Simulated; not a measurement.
SiO₂: geometry relaxation

SiO₂ (P4₂/mnm, 12 atoms in the cell), computed with DFT, PBE, plane waves, PAW, no spin polarisation.

The structure derives from a Materials Project entry.

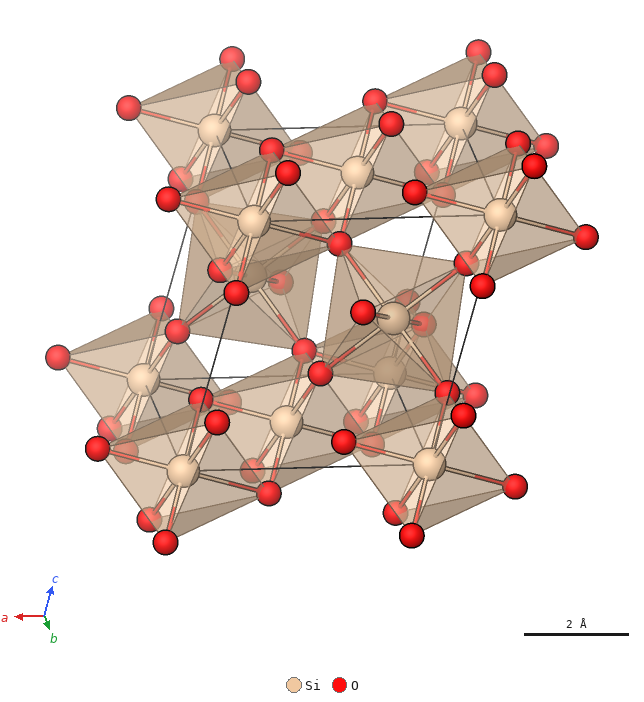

Fig. 1: The input geometry (polyhedral view of the cell of the calculation, seen at an oblique angle; polyhedra are completed across the faces of the cell).

### Results in brief

| quantity | value |
| --- | --- |
| outcome | converged |
| space group (tolerance 0.01 Å) | P4₂/mnm (136) |
| electrons treated | 64 |
| free energy | −7094.0377 eV |
| Fermi energy | 12.561 eV |
| gap on the k-point mesh | 5.18 eV |
| pressure | 0.02 GPa |
| final volume | 96.54 Å³ |
| largest force (length of the vector) at the end | 0.006 eV/Å |
| final cell | a = 5.018 Å, b = 5.018 Å, c = 5.018 Å, α = 106.71°, β = 106.71°, γ = 115.14° |
| hardware | 2 threads of Intel Xeon @ 2.70GHz, 189 GiB of memory available, shared host |
| wall time | 28 s (CPU time 55 s) |
| peak memory | 0.56 GiB |

### Notes

Settings chosen away from the usual ones: kpoints.mp_grid.grid set to [9, 9, 9] (from [6, 6, 6]); kpoints.mp_grid.shift set to [0.5, 0.5, 0.5].

### The input
```yaml
crystal:
  lattice:
    - [0.0, 4.2352815505, -2.6908963663]
    - [0.0, -4.2352815505, -2.6908963663]
    - [-4.2352815505, 0.0, 2.6908963663]
  atoms:
    - { symbol: Si, position: [0.25, 0.75, 0.5] }
    - { symbol: Si, position: [0.75, 0.25, 0.5] }
    - { symbol: Si, position: [0.5, 0.5, 0.0] }
    - { symbol: Si, position: [0.0, 0.0, 0.0] }
    - { symbol: O, position: [0.5569258109, 0.75, 0.8069258109] }
    - { symbol: O, position: [0.0569258109, 0.25, 0.8069258109] }
    - { symbol: O, position: [0.9430741891, 0.75, 0.1930741891] }
    - { symbol: O, position: [0.4430741891, 0.25, 0.1930741891] }
    - { symbol: O, position: [0.5, 0.1930741891, 0.6930741891] }
    - { symbol: O, position: [0.0, 0.6930741891, 0.6930741891] }
    - { symbol: O, position: [0.5, 0.8069258109, 0.3069258109] }
    - { symbol: O, position: [0.0, 0.3069258109, 0.3069258109] }
basis:
  ecutwfc: 420
kpoints:
  mp_grid: { grid: [9, 9, 9], shift: [0.5, 0.5, 0.5] }
hamiltonian:
  xc: pbe
scf:
  occupations: { method: gaussian, width: 0.02 }
output:
  forces: true
  eigenvalues: true
  stress: true
relax:
  adjacent_minimum: "off"
  f_tol: 0.015
  max_steps: 60
  cell: { stress_tol: 0.15 }
```

Launch command:
```bash
dft run input.yaml --threads 2 --pin off --max-ram 5120MiB --backend cpu --events-out ev --progress --plain --runs-dir out
```

### Log
```
Engine: dft, x86_64-unknown-linux-gnu
Pseudopotentials: kind: paw
Pseudopotential: Si, paw, valence charge 4, recommended cutoff 420 eV (normal), Si.paw
Pseudopotential: O, paw, valence charge 6, recommended cutoff 420 eV (normal), O.paw
Functional definition: PBE
  parameter kappa = 0.804
  parameter beta = 0.06672455060314922
  exchange = pbe_x(kappa = kappa, mu = beta*pi^2/3)
  correlation = pbe_c(beta = beta)
Crystal: 12 atoms, lattice volume = 96.536 Å³
Basis set: ecut = 420 eV, 1913 PW (Γ), exchange–correlation on 72×72×72 points (8 copies of the dense FFT grid, shifted against one another)
Bands: 44, of which v1, the nominal top of the filled ones, is band 32 counted from 1 (31 counted from 0)
Symmetry: 32 space group operations
Space group: P42/mnm (ITA 136), of the structure as read, at distance tolerance 4.6e-5 Å
k-points: 75 of 729
Non-local potential: Si, projectors of the file, l = 0: 2, l = 1: 2, l = 2: 2
Non-local potential: O, projectors of the file, l = 0: 2, l = 1: 2, l = 2: 1
PAW form: soft (Blöchl's): semilocal exchange-correlation on the pseudo side does not see the compensation charge
PAW one-centre angular grid: Si, 110 points (default); XC on 64 Gauss nodes
PAW one-centre angular grid: O, 110 points (default); XC on 64 Gauss nodes
Initial density: superposition of atomic densities (neutral atoms: chi_scale 0, normalization atom), corrected by the library's trained network
Initial wavefunctions: pseudopotential atomic-orbital guess
Functional: x = pbe(κ = 0.804, μ = 0.2195149727645171), c = pbe(β = 0.06672455060314922)
SCF iter   1: F=—  HF=-7094.038291 eV  |F-HF|=—  |Δ(HF+E_count)|=         —  Δρ=2.81e-3  dr2=2.31e-3  ethr=1.77e-3  ⟨swp⟩=8.7  Hψ=17943  notcnv=0  defer=91
preconditioner: auto → Resta (q_TF=auto, 2.548 Å⁻¹)  ε∞=3.7  [insulator: Δε(μ)=5.183 eV  Ē_g=18.314 eV  σ=0.020 eV  W_gap=1.00  n_scr=18 (ndim 8)  ℏωp=30.2 eV  f_vac=0.000  D(μ)=0.00/eV (n_scr^D=0)  ε∞_Penn≈3.7]
SCF iter   2: F=—  HF=-7094.037605 eV  |F-HF|=—  |Δ(HF+E_count)|=   6.86e-4  Δρ=1.46e-3  dr2=6.39e-4  ethr=3.61e-6  ⟨swp⟩=2.6  Hψ=6603  notcnv=0  defer=425
SCF iter   3: F=—  HF=-7094.037980 eV  |F-HF|=—  |Δ(HF+E_count)|=   3.75e-4  Δρ=4.24e-4  dr2=9.58e-5  ethr=9.98e-7  ⟨swp⟩=2.9  Hψ=5652  notcnv=0  defer=425
SCF iter   4: F=—  HF=-7094.037727 eV  |F-HF|=—  |Δ(HF+E_count)|=   2.53e-4  Δρ=8.23e-5  dr2=3.17e-6  ethr=1.50e-7  ⟨swp⟩=2.0  Hψ=4713  notcnv=0  defer=425
SCF iter   5: F=—  HF=-7094.037728 eV  |F-HF|=—  |Δ(HF+E_count)|=   1.49e-6  Δρ=1.85e-5  dr2=3.01e-7  ethr=4.95e-9  ⟨swp⟩=2.1  Hψ=5093  notcnv=0  defer=425
SCF iter   6: F=-7094.037728 eV  HF=-7094.037728 eV  |F-HF|=1.33e-8  |Δ(HF+E_count)|=   7.22e-8  Δρ=5.87e-6  dr2=3.49e-8  ethr=1.56e-10  ⟨swp⟩=14.2  Hψ=17234  notcnv=0
SCF 1 converged in 6 iterations: F = -7094.037728 eV  dr2 = 3.49e-8
  greatest PAW one-centre occupation: 0.860 electrons in one spin orbital (limit 2), on the O atom at site 7 (counted from 0), in its partial waves of l = 0
relax step   1: F+E_penalty+E_count = -7094.03772821 eV  Δ(F+E_penalty+E_count) = +0.000e0 eV  max|allowed force component| = 4.533e-3 eV/Å  Δτ_max = 0.0000 Å  P = +0.021 GPa  Ω = 96.536 Å³  (6 SCF iters, dr2 threshold 1.00e-7 eV, accepted)
Initial density: handed on by an earlier stage of this run
Initial wavefunctions: pseudopotential atomic-orbital guess (no wavefunctions were taken with the density)
iter 1 solved again at ethr=1.84e-7 eV; its pass at ethr=3.10e-3 eV (dr2=1.17e-4 eV) is discarded
SCF iter   1: F=—  HF=-7094.037981 eV  |F-HF|=—  |Δ(HF+E_count)|=         —  Δρ=5.91e-6  dr2=2.71e-8  ethr=1.84e-7  ⟨swp⟩=5.6  Hψ=27658  notcnv=0
eigensolver tolerance schedule: the retry pair's looser diagonalisation over-reported the residual by 4338.50 of it (diagonalisation noise at 0.35 of the residual, at the tolerance the schedule requests for it); recorded, not acted on — ethr = c·dr2/N_el stays at c = 1.0e-1
preconditioner: auto → Resta (q_TF=auto, 2.548 Å⁻¹)  ε∞=3.7  [insulator: Δε(μ)=5.184 eV  Ē_g=18.309 eV  σ=0.020 eV  W_gap=1.00  n_scr=18 (ndim 8)  ℏωp=30.2 eV  f_vac=0.000  D(μ)=0.00/eV (n_scr^D=0)  ε∞_Penn≈3.7]
SCF iter   2: F=—  HF=-7094.037728 eV  |F-HF|=—  |Δ(HF+E_count)|=   2.52e-4  Δρ=3.24e-6  dr2=1.34e-8  ethr=4.23e-11  ⟨swp⟩=3.0  Hψ=7359  notcnv=0
SCF iter   3: F=—  HF=-7094.037728 eV  |F-HF|=—  |Δ(HF+E_count)|=  7.28e-11  Δρ=2.30e-6  dr2=3.71e-9  ethr=2.10e-11  ⟨swp⟩=2.0  Hψ=5115  notcnv=0
SCF iter   4: F=-7094.037728 eV  HF=-7094.037728 eV  |F-HF|=2.06e-10  |Δ(HF+E_count)|=  7.02e-10  Δρ=6.63e-7  dr2=2.61e-10  ethr=1.69e-12  ⟨swp⟩=6.4  Hψ=15859  notcnv=0
SCF 2 converged in 4 iterations: F = -7094.037728 eV  dr2 = 2.61e-10
  greatest PAW one-centre occupation: 0.860 electrons in one spin orbital (limit 2), on the O atom at site 11 (counted from 0), in its partial waves of l = 0
relax step   2: F+E_penalty+E_count = -7094.03772822 eV  Δ(F+E_penalty+E_count) = -9.604e-9 eV  max|allowed force component| = 4.479e-3 eV/Å  Δτ_max = 0.0000 Å  P = +0.021 GPa  Ω = 96.536 Å³  stress off target by 5.48e-2 GPa  SCF on the basis re-selected at this cell (its energy is not comparable with the rows above)  (4 SCF iters)
```

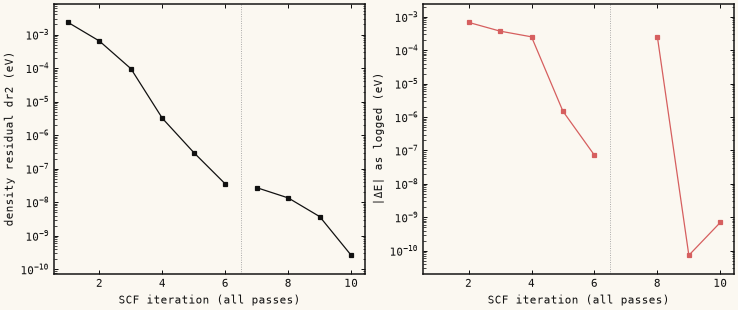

Fig. 2: Convergence of the self-consistent field: density residual dr2 and size of the energy change against the SCF iteration. The dotted lines part the SCF passes of the relaxation: geometry steps, rejected trials and re-solves on a re-selected basis. The passes take 6 and 4 iterations.

```
basis re-selected at this cell: Δ(F+E_penalty+E_count) = -9.604e-9 eV, ΔP = +0.000 GPa vs the last step (what re-selecting the basis moved, of the pressure what is left beyond the Pulay correction that the steps carried, after the strain that the cell walked since its last selection, with what the two solves' SCF thresholds leave and, on support functions, any second-order correction that the steps lacked; it is no measure of the basis error at this ecutwfc). This SCF's stress stands 5.48e-2 GPa from its target on what of the cell is left free (relax.cell.stress_tol is 1.50e-1 GPa) and its largest allowed force component is 4.48e-3 eV/Å (relax.f_tol is 1.50e-2 eV/Å): within both
SCF converged after 4 iterations
Free energy (F): -7094.037728 eV
Harris-Foulkes:  -7094.037728 eV  (|F-HF|=2.06e-10)
Internal energy: -7094.037728 eV  (E = F + TS)
E sigma→0 (E₀):  -7094.037728 eV
Fermi energy:    12.561006 eV
--- Per-component energies (eV) ---
  E_band       = 106.211419
  E_kinetic    = 1621.238860
  E_local      = -2488.951997  (includes V_loc(G=0)·N_el)
  E_nonlocal   = 471.339853
  E_hartree    = 881.675690
  E_xc         = -822.091729
  E_vxc        = -956.858683  (∫ρ·V_xc dr)
  E_paw        = -3322.384342  (= ΣΔE_a)
  E_vpaw       = -303.928397  (= ΣTr[D̂ρ^β])
  E_aug_tail   = 0.020611  (compensation charges beyond the density's cutoff)
  E_ewald      = -3434.884676
  E_smearing   = -0.000000  (= −TS)
  E_closure    = -0.000000  (closes the sum)
  Σ components = -7094.037728   (vs F -7094.037728, Δ=0.00e0)
--- Forces (eV/Å), atoms counted from 1 ---
  atom   1  Si     0.00000000     0.00000000     0.00000000
  atom   2  Si     0.00000000     0.00000000     0.00000000
  atom   3  Si    -0.00000000    -0.00000000    -0.00000000
  atom   4  Si    -0.00000000    -0.00000000    -0.00000000
  atom   5  O     -0.00447916     0.00447916    -0.00000000
  atom   6  O     -0.00447916     0.00447916    -0.00000000
  atom   7  O      0.00447916    -0.00447916     0.00000000
  atom   8  O      0.00447916    -0.00447916    -0.00000000
  atom   9  O      0.00447916     0.00447916    -0.00000000
  atom  10  O      0.00447916     0.00447916     0.00000000
  atom  11  O     -0.00447916    -0.00447916     0.00000000
  atom  12  O     -0.00447916    -0.00447916    -0.00000000
  max |Σ_I F_I| component: 1.04e-17 eV/Å
--- Stress (GPa, compression-positive) ---
        0.054776       0.000000       0.000000
        0.000000       0.054776      -0.000000
        0.000000       0.000000      -0.045771
  P = ⅓ Tr σ = 0.0213 GPa (0.213 kbar)
--- Band table (eV; the first three rows and the last of 75) ---
  k-point 0: bands = ["-12.0908", "-9.3781", "-9.3781", "-9.1003", "-8.6872", "-8.3107", "-8.2014", "-8.2014", "-0.4933", "-0.2935", "-0.2935", "2.3010", "2.3010", "3.4206", "3.8051", "4.3429", "4.7647", "4.8829", "4.8829", "5.3222", "6.1680", "6.1680", "6.7199", "6.8732", "7.3720", "8.1448", "8.1448", "8.5188", "8.5188", "8.8794", "9.1023", "9.8819", "15.4132", "16.9469", "17.0026", "17.0026", "18.5155", "18.5307", "20.7765", "20.7765", "20.9952", "21.6983", "21.6983", "21.9323"]
  k-point 1: bands = ["-11.9084", "-9.6301", "-9.4096", "-9.4096", "-8.6013", "-8.1984", "-8.1984", "-8.1435", "-0.2336", "-0.0198", "-0.0198", "2.4729", "2.4729", "2.7092", "3.9582", "4.1797", "4.1797", "4.7217", "5.0762", "5.7190", "6.5033", "6.5285", "6.5285", "6.9575", "7.3618", "7.8654", "7.8654", "8.2707", "8.4810", "8.4810", "9.0394", "9.6315", "15.9239", "17.2106", "17.3116", "17.3116", "18.6066", "18.6379", "20.5823", "20.5823", "21.4573", "21.9174", "22.0251", "22.0251"]
  k-point 2: bands = ["-11.6118", "-10.1898", "-9.4443", "-9.4443", "-8.4727", "-8.1962", "-8.1962", "-8.1154", "0.1656", "0.3914", "0.3914", "1.9741", "2.5113", "2.5113", "3.7082", "3.7082", "4.3308", "5.1113", "5.6085", "5.6770", "6.4729", "6.5215", "6.5215", "7.0865", "7.1042", "7.6575", "7.7243", "7.7243", "8.4136", "8.4136", "8.9589", "9.2911", "16.5759", "17.5253", "17.8130", "17.8130", "18.7231", "18.9116", "20.1388", "20.1388", "21.2805", "21.7301", "22.1168", "22.2978"]
  k-point 74: bands = ["-10.5404", "-10.5404", "-9.6233", "-9.6233", "-9.0606", "-9.0606", "-7.9657", "-7.9657", "0.6662", "0.6662", "2.2992", "2.2992", "3.3009", "3.3009", "3.8805", "3.8805", "4.2582", "4.2582", "5.5573", "5.5573", "6.0786", "6.0786", "6.8733", "6.8733", "7.1316", "7.1316", "7.4432", "7.4432", "7.4672", "7.4672", "7.8378", "7.8378", "17.0319", "17.0319", "18.6572", "18.6572", "19.8055", "19.8055", "22.2337", "22.2337", "22.3500", "22.3500", "22.6981", "22.6981"]
--- Relaxed structure (1 steps of the walk, 1 accepted, 1 SCFs on fresh bases) ---
  F+E_penalty+E_count = -7094.03772822 eV   max|allowed force component| = 4.479e-3 eV/Å   (the final SCF, on the basis selected at the relaxed cell)
  cell:  # Å, volume = 96.5365 Å³
    - [0.0, 4.2352815505, -2.6908963663]
    - [0.0, -4.2352815505, -2.6908963663]
    - [-4.2352815505, 0.0, 2.6908963663]
  atoms:
    - { symbol: Si, position: [0.25, 0.75, 0.5] }
    - { symbol: Si, position: [0.75, 0.25, 0.5] }
    - { symbol: Si, position: [0.5, 0.5, 0.0] }
    - { symbol: Si, position: [0.0, -0.0, 0.0] }
    - { symbol: O, position: [0.5569258109, 0.75, 0.8069258109000002] }
    - { symbol: O, position: [0.056925810899999985, 0.25000000000000006, 0.8069258109000002] }
    - { symbol: O, position: [0.9430741891, 0.75, 0.1930741891] }
    - { symbol: O, position: [0.44307418910000007, 0.25, 0.1930741891] }
    - { symbol: O, position: [0.5, 0.1930741891, 0.6930741891] }
    - { symbol: O, position: [0.0, 0.6930741891, 0.6930741891] }
    - { symbol: O, position: [0.49999999999999994, 0.8069258109, 0.3069258109] }
    - { symbol: O, position: [0.0, 0.3069258109, 0.3069258109] }
```

### Trajectory as extended XYZ (Å, eV, eV/Å), 2 frames, from step=1 to step=2
```
12
Lattice="0.0000 4.2353 -2.6909 0.0000 -4.2353 -2.6909 -4.2353 0.0000 2.6909" Properties=species:S:1:pos:R:3:forces:R:3 step=1 energy=-7094.03773 pressure_GPa=0.02
Si   -2.1176   -2.1176   -1.3454    0.0000   0.0000   0.0000
Si   -2.1176    2.1176   -1.3454    0.0000   0.0000   0.0000
Si    0.0000    0.0000   -2.6909    0.0000   0.0000   0.0000
Si    0.0000    0.0000    0.0000    0.0000   0.0000   0.0000
O    -3.4176   -0.8177   -1.3454   -0.0045   0.0045   0.0000
O    -3.4176   -0.8177    1.3454   -0.0045   0.0045   0.0000
O    -0.8177    0.8177   -4.0363    0.0045  -0.0045   0.0000
O    -0.8177    0.8177   -1.3454    0.0045  -0.0045   0.0000
O    -2.9354    1.2999    0.0000    0.0045   0.0045   0.0000
O    -2.9354   -2.9354    0.0000    0.0045   0.0045   0.0000
O    -1.2999   -1.2999   -2.6909   -0.0045  -0.0045   0.0000
O    -1.2999   -1.2999    0.0000   -0.0045  -0.0045   0.0000
12
Lattice="0.0000 4.2353 -2.6909 0.0000 -4.2353 -2.6909 -4.2353 0.0000 2.6909" Properties=species:S:1:pos:R:3:forces:R:3 step=2 energy=-7094.03773 pressure_GPa=0.02
Si   -2.1176   -2.1176   -1.3454    0.0000   0.0000   0.0000
Si   -2.1176    2.1176   -1.3454    0.0000   0.0000   0.0000
Si    0.0000    0.0000   -2.6909    0.0000   0.0000   0.0000
Si    0.0000    0.0000    0.0000    0.0000   0.0000   0.0000
O    -3.4176   -0.8177   -1.3454   -0.0045   0.0045   0.0000
O    -3.4176   -0.8177    1.3454   -0.0045   0.0045   0.0000
O    -0.8177    0.8177   -4.0363    0.0045  -0.0045   0.0000
O    -0.8177    0.8177   -1.3454    0.0045  -0.0045   0.0000
O    -2.9354    1.2999    0.0000    0.0045   0.0045   0.0000
O    -2.9354   -2.9354    0.0000    0.0045   0.0045   0.0000
O    -1.2999   -1.2999   -2.6909   -0.0045  -0.0045   0.0000
O    -1.2999   -1.2999    0.0000   -0.0045  -0.0045   0.0000
```

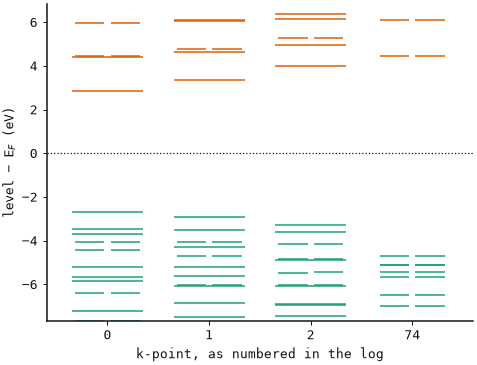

Fig. 3: Kohn–Sham levels near the Fermi level (dotted) at the few k-points that the log prints; levels within 0.02 eV of each other stand side by side. Among these points the highest filled and lowest empty levels are 5.53 eV apart; the gap on the full mesh, 5.18 eV, has an edge at a point that isn't printed.
